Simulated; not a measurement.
# GaN (F-43m): Na_Ga, q = +1, part 2 of 2

How does the lattice of GaN (F-43m) respond to Na_Ga at charge +1, and which states lie at the filling edge? The model is a cell of 54 host atoms with 1 Ga taken out and 1 Na put in.

Plane-wave PAW DFT, r2SCAN; relaxation and single points of a defect supercell at fixed charge in a uniform background.

So far: Starting point; Relaxation, r2SCAN.

In doubt: warnings of the run leave room for a lower electronic state (step 2), so energies may not be the lowest and differences between runs may mislead.

**2. Relaxation, r2SCAN (continued)**

Level of this step: plane-wave PAW DFT, r2SCAN; relaxation of all atoms of a defect supercell at fixed charge in a uniform background; PAW set soft_1.

Step by step:

```csv
step,energy less that of the first step (eV),largest force component (eV/Å)
1,0.0000,3.2900
2,-2.3258,1.8445
3,-3.3085,0.6075
4,-3.3876,0.1551
5,-3.3953,0.0133
6,-3.3953,0.0134
7,-3.3954,0.0053
8,-3.3954,0.0012
```

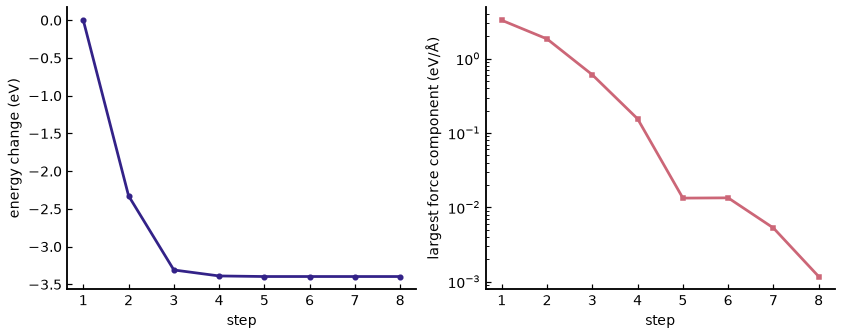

Energy and largest force along the relaxation.

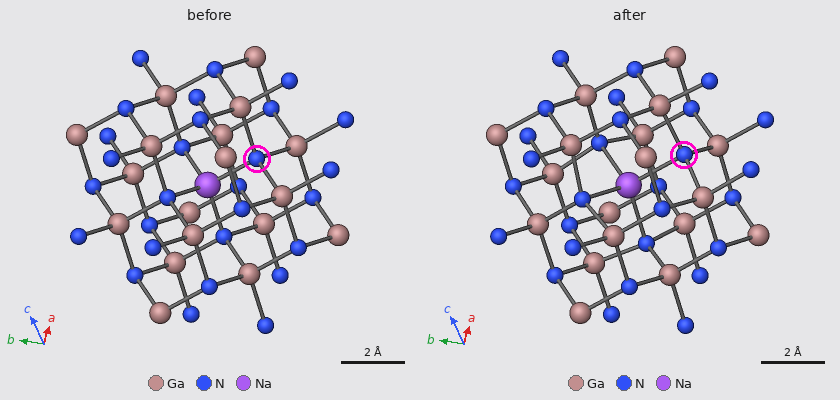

Before and after: the atoms that start within 5 Å of the centre. N30, which moves most, is ringed if it is among them.

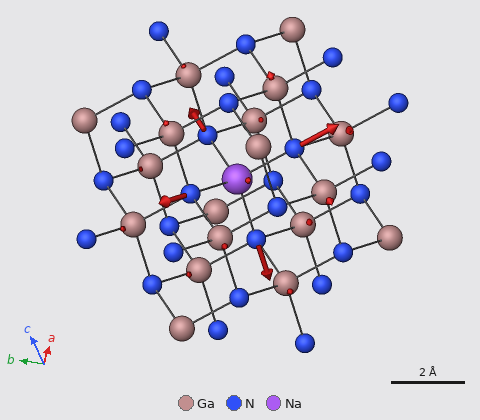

Displacements in the relaxation from the typed sites near the centre, exaggerated, the mean shift taken out; the longest in the cell stands for 0.30 Å.

The atoms that moved most (Å, from the sites as typed, ahead of the random displacement, the mean shift of all atoms taken out):

```csv
atom,dx,dy,dz,length
N30,-0.176,0.176,-0.176,0.305
N18,0.152,-0.153,-0.156,0.266
N34,-0.156,-0.153,0.152,0.266
N36,0.133,0.137,0.133,0.233
Ga29,-0.035,-0.037,-0.035,0.063
Ga47,-0.032,0.036,0.039,0.062
Ga25,0.039,0.036,-0.032,0.062
Ga17,-0.021,-0.026,-0.020,0.039
```

The largest force component ends at 0.0012 eV/Å, within the tolerance of 0.02 eV/Å. The energy fell by 3.40 eV, counted from the randomly displaced start.

Neighbours of Na35 at the end:

```csv
atom,distance (Å)
N36,2.210
N18,2.214
N34,2.214
N30,2.222
Ga29,3.195
Ga17,3.195
Ga33,3.195
Ga25,3.211
Ga47,3.211
Ga13,3.212
Ga51,3.212
Ga31,3.216
Ga53,3.217
Ga5,3.227
Ga21,3.227
Ga23,3.235
```

**3. Levels and charges at this geometry**

This run also reports how far each state near the gap is spread, and the spin density at the nuclei.

qp1_M1.point/input.yaml reads:

```yaml
crystal:
  checkpoint: "../qp1_M1.relax_smeared.run"
  host: checkpoint
total_charge: 1
basis:
  ecutwfc: 500
  xc_grid: 2
hamiltonian:
  xc: r2scan
  pseudopotentials: { kind: paw, paw: { folder: soft_1 } }
kpoints:
  mp_grid: { grid: [2, 2, 2], shift: [0.5, 0.5, 0.5] }
magnetization:
  spin_polarized: true
  initial_magnetization: 1
  spin_locking: { lock_magnetization: hard }
scf:
  occupations: { method: fermi_dirac, width: 0.01 }
  max_iter: 60
output:
  forces: true
  eigenvalues: true
  charged_corrections:
    epsilon: 6.0
    static_epsilon: 10.56
    defect_position: [0.333333, 0.666667, 0.666667]
  eigenstates: { localisation: true }
  populations: true
  efg: {}
checkpoint:
  read: "../qp1_M1.relax_smeared.run"
  write: "../qp1_M1.point.run"
  compress: false
  write_wavefunctions: false
  write_every: 100000
```

Command:

```bash
> dft run input.yaml --threads 4 --pin off --max-ram 15073MiB --backend cpu --events-out ev --progress --plain --runs-dir out
```

Numbers of over 12 decimals in the logs are rounded to 6 here.

The program printed:

```text
[...]
crystal.checkpoint: the structure is that of <dir>, a `relax` run, at its step 8: its result, under r2scan at a charge of 1 e; 54 atoms read, 0 with a starting moment; crystal.structure_sha256 for this input is
[...]
Crystal: 54 atoms, lattice volume = 614.353 Å³
Basis set: ecut = 500 eV, 15593 PW (Γ), exchange–correlation on 144×144×144 points (8 copies of the dense FFT grid, shifted against one another)
Bands: 295, of which v1, the nominal top of the filled ones, is band 241 counted from 1 (240 counted from 0)
Symmetry: 1 space group operations
[...]
k-points: 4 of 8 (time reversal used)
[...]
Stability of the state it starts from, as read at its close in the collinear treatment: not read, because the mixer in use, unlike msr1, does not test its closes by its own steps (another_mixer); its run was given moments
Starting moments: Σ|m| = 1 μB on 54 of 54 sites; this step starts from the density that it was given
[...]
SCF iter   1: F=—  HF=-110464.807002 eV  |F-HF|=—  |Δ(HF+E_count)|=         —  Δρ=1.57e-6 (↑1.37e-6 ↓1.57e-6)  dr2=4.88e-8  dr2_τ=2.06e-10  dr2_m=6.40e-10  M=1.000 μB ∫|m|=3.076 μB  β_m=1.20  ethr=3.22e-11  ⟨swp⟩=3.0  Hψ=5818  notcnv=0
[...]
spin=Collinear: Resta preconditioning applied to the charge; magnetization (m = ρ↑ − ρ↓) channel mixes plain (no charge-response kernel on spin).
SCF iter   2: F=-110464.807002 eV  HF=-110464.807002 eV  |F-HF|=2.02e-9  |Δ(HF+E_count)|=   1.96e-9  Δρ=1.13e-6 (↑1.09e-6 ↓1.13e-6)  dr2=2.87e-8  dr2_τ=1.21e-10  dr2_m=9.74e-11  M=1.000 μB ∫|m|=3.076 μB  ethr=1.02e-11  ⟨swp⟩=2.0  Hψ=4316  notcnv=0
SCF 1 converged in 2 iterations: F = -110464.807002 eV  dr2 = 2.87e-8
[...]
this state was not tested for a lower state beside it, because the mixer in use, unlike msr1, does not test its closes by its own steps (another_mixer; see scf.mixing.algorithm and scf.lower_state_search)
SCF converged after 2 iterations
Magnetization: 1.0000 μB (241.0000 up, 240.0000 down)
Absolute magnetization: 3.0877 μB (∫|ρ↑−ρ↓|, with the PAW one-centre terms)
[...]
Per-site moments (μB) at R_I (Å): [(8.780001602765229e-5, 0.802943), (0.00363436, 0.801017), (9.690837003892551e-5, 0.802848), [... 51 left out ...]
Free energy (F): -110464.807002 eV
[...]
Internal energy: -110464.807002 eV  (E = F + TS)
E sigma→0 (E₀):  -110464.807002 eV
Fermi energy:    9.338633 (↑ 9.407395, ↓ 9.338484) eV
[...]
--- Forces (eV/Å), atoms counted from 1 ---
  atom   1  Ga    -0.00029649     0.00003466    -0.00001660
  atom   2  N     -0.00020727    -0.00013531    -0.00024613
  [... 14 atoms left out ...]
  atom  17  Ga     0.00070877     0.00067921     0.00060164
  atom  18  N     -0.00088732    -0.00000604     0.00079357
  [... 4 atoms left out ...]
  atom  23  Ga    -0.00003738    -0.00094034     0.00014595
  [... 6 atoms left out ...]
  atom  30  N     -0.00085873    -0.00030798    -0.00017333
  atom  31  Ga     0.00103219     0.00083056    -0.00109226
  [... 1 atom left out ...]
  atom  33  Ga     0.00043403     0.00060225     0.00063563
  atom  34  N      0.00094958    -0.00096093    -0.00017889
  atom  35  Na     0.00011243     0.00031452    -0.00010564
  atom  36  N      0.00038315    -0.00062360     0.00042930
  [... 16 atoms left out ...]
  atom  53  Ga    -0.00128522     0.00103115     0.00074679
  [... 1 atom left out ...]
  max |Σ_I F_I| component: 6.82e-3 eV/Å
--- PAW observables at the nuclei: V_zz in 10²¹ V/m², potentials from the cell's mean, atoms counted from 1 ---
  [... 32 lines on atoms farther from the defect left out ...]
  atom  17  Ga V_zz =    +2.491759   η = 0.7811   by run symmetry: allowed
            electrostatic potential = -4135.020090 V   contact ρ = 191345.219409 e/Å³   contact ρ_s (e/Å³): all electrons -0.721969, valence -0.710332
  atom  18  N  V_zz =    +3.528909   η = 0.0207   by run symmetry: allowed
[...]
atom  23  Ga V_zz =    -2.482735   η = 0.6937   by run symmetry: allowed
[...]
atom  30  N  V_zz =    +6.603108   η = 0.0046   by run symmetry: allowed
[...]
atom  31  Ga V_zz =    -2.511915   η = 0.8219   by run symmetry: allowed
[...]
atom  33  Ga V_zz =    +2.489441   η = 0.7821   by run symmetry: allowed
[...]
atom  34  N  V_zz =    +3.521709   η = 0.0206   by run symmetry: allowed
[...]
atom  35  Na V_zz =    +0.469010   η = 0.2421   by run symmetry: allowed
[...]
atom  36  N  V_zz =    +1.879788   η = 0.1033   by run symmetry: allowed
[...]
atom  53  Ga V_zz =    -2.513277   η = 0.8209   by run symmetry: allowed
[...]
--- Charged-cell corrections in eV (Makov–Payne, q = +1.000 e, ε = 6.000 of the electrons, 10.560 with the ions) ---
[...]
E_corr1          = +0.407697  (monopole, q²α_M/2εL)
  F Makov-Payne    = n/a  (the rows are of the electrons' constant alone; dft place-levels tells what screens the charge)
[...]
--- Band table (eV; the first three rows and the last of 8) ---
[...]
[... further k-points left out ...]
--- Löwdin populations: 54 sites ---
  site symbol       q [e]    m [muB]
     0     Ga     12.1466    -0.0002
     1      N      5.7953     0.0048
  [... 14 atoms left out ...]
    16     Ga     12.1674    -0.0251
    17      N      5.7177     0.5706
  [... 4 atoms left out ...]
    22     Ga     12.1637    -0.0169
  [... 6 atoms left out ...]
    29      N      5.6389    -0.7648
    30     Ga     12.1665    -0.0197
  [... 1 atom left out ...]
    32     Ga     12.1674    -0.0251
    33      N      5.7179     0.5700
    34     Na      8.1836    -0.0042
    35      N      5.7613     0.4372
  [... 16 atoms left out ...]
    52     Ga     12.1664    -0.0197
  [... 1 atom left out ...]
  spilling = 0.001641 (of n_electrons = 481.000000)
```

Elapsed: 2 min, on 4 threads of Arm Neoverse V1, shared host; peak memory 4.7 GiB.

States next to the filling edge at the first k-point, on the run's own zero (eigenstates.tsv). The participation number counts the atoms that a state is spread over, of 54; bands count from 0.

```csv
spin,band,energy (eV),occupation,participation,largest share on,share
down,234,8.501,1.00,29.4,N20,0.06
down,235,8.649,1.00,28.3,N36,0.08
down,236,8.690,1.00,31.5,N36,0.06
down,237,8.908,1.00,18.1,N36,0.13
down,238,9.085,1.00,29.2,N38,0.06
down,239,9.173,1.00,28.9,N36,0.11
down,240,9.643,0.00,6.0,N36,0.35
down,241,9.950,0.00,4.9,N18,0.31
down,242,12.215,0.00,52.5,N10,0.02
down,243,13.871,0.00,50.5,Ga29,0.03
down,244,14.026,0.00,48.7,Ga15,0.03
up,235,8.474,1.00,29.3,N20,0.06
up,236,8.523,1.00,21.1,N36,0.15
up,237,8.666,1.00,31.1,N36,0.07
up,238,8.702,1.00,34.9,N20,0.05
up,239,9.073,1.00,29.3,N10,0.06
up,240,9.138,1.00,34.2,N38,0.04
up,241,9.873,0.00,3.0,N30,0.56
up,242,12.182,0.00,52.6,N10,0.02
up,243,13.842,0.00,51.0,Ga29,0.03
up,244,14.018,0.00,50.6,Ga9,0.03
up,245,14.024,0.00,48.8,Ga11,0.03
```

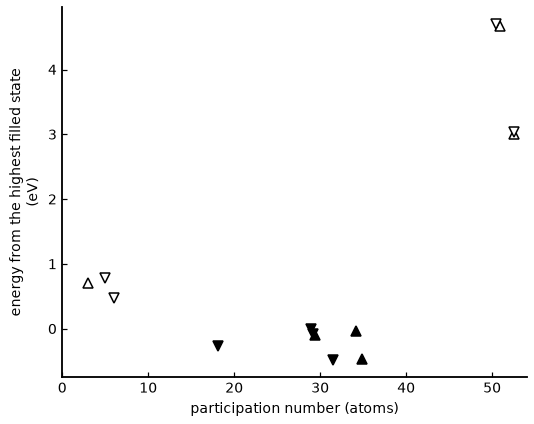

States next to the filling edge at the first k-point: energy against spread. Filled marks are occupied, open marks empty; triangles up and down are the spins.

Under r2SCAN at the first k-point of a 2×2×2 shifted mesh, the highest filled state is spin down, spread over 29 of 54 atoms, and the lowest empty one, 0.47 eV above it, is spin down, spread over 6 of 54 atoms.

Löwdin populations of the atoms near the centre, and their excess over far atoms of the same element, which can also hold differences between inequivalent host sites (the log counts sites from 0):

```csv
atom,distance from the centre (Å),electrons,excess
Na35,0.03,8.184,-
N36,2.19,5.761,-0.023
N18,2.21,5.718,-0.067
N34,2.21,5.718,-0.066
N30,2.25,5.639,-0.145
Ga31,3.20,12.166,0.021
Ga53,3.20,12.166,0.021
Ga23,3.21,12.164,0.019
```

The largest moments in the atoms' spheres: N30 -0.54, N18 0.40, N34 0.40, N36 0.31, N32 0.10, N54 0.10 μB.

From the caveats of place-levels on the r2SCAN run of this state at a 2×2×2 shifted mesh, each cut to its opening words:

- charge +1 (1 μB): its alignment with the host at atomic sites is doubtful: the mean over the far sites moves by -0.1272 eV from their farther parts to their nearer, more than [...]
- charge +1 (1 μB): flagged: stability check not made

**4. Outcome**

```yaml
charge: +1
total_moment: 1.00 μB, locked in the input
energy_over_the_lowest_state_of_this_charge_uncorrected: 0.10 eV
energy_gained_in_the_first_finished_relaxation_of_this_state_as_set_up: 3.40 eV, from the randomly displaced start
largest_displacement_from_the_ideal_sites: 0.30 Å
neighbours_of_na35: N 2.21, N 2.21, N 2.21, N 2.22, Ga 3.19, Ga 3.20, Ga 3.20, Ga 3.21, Ga 3.21, Ga 3.21, Ga 3.21, Ga 3.22, Ga 3.22, Ga 3.23 Å
move_of_na35_off_its_site: 0.04 Å
highest_filled_state_at_the_first_k_point: spin down, spread over 29 of 54 atoms
lowest_empty_state_at_the_first_k_point: 0.47 eV above it, spin down, spread over 6 of 54 atoms
largest_moment_in_an_atom_s_sphere: -0.54 μB on N30
```

What this shows: At charge +1 the cell relaxes by 3.40 eV from its start (a figure that depends in part on that start) in its first finished relaxation; after the last one (r2SCAN) atoms stand up to 0.30 Å from the ideal sites; at the first k-point the highest filled state is spread over 29 of 54 atoms and the lowest empty one lies 0.47 eV above it. place-levels (r2SCAN) holds charge +1 at 3 μB (lowest) and 1 μB (0.09 eV over the lowest), and puts (+1/0) at 0.00 eV above the valence top, with a gap of 2.17 eV. Another run of this charge, with another spin or start, lies 0.10 eV lower under r2SCAN at a 2×2×2 shifted mesh, a margin that sampling or further relaxation can turn. The energy fell by 3.395 eV from the randomly displaced start; against the sites as typed, N30 ends farthest off, by 0.30 Å, once the mean shift is taken out. Fixed occupations did not converge here, and a width of 0.01 eV did. What this leaves open: r2SCAN makes the gap too small and tends to spread out bound carriers.

[Logs are printed without paths, hosts, clocks, repeated set-up lines and the standing remarks that a program may print on its own settings, such as how far it seeks lower states.]

[Hosts, paths, dates, database ids (printed as entryN), source tags and the programs' standing remarks are cut or masked in the printed files.]

[A defect's name tells the site on which it was built; relaxed atoms can leave that site.]

[For some hosts the program warned that the k-mesh of the response run may be too coarse for force constants and the static dielectric constant; such warnings are not shown here.]
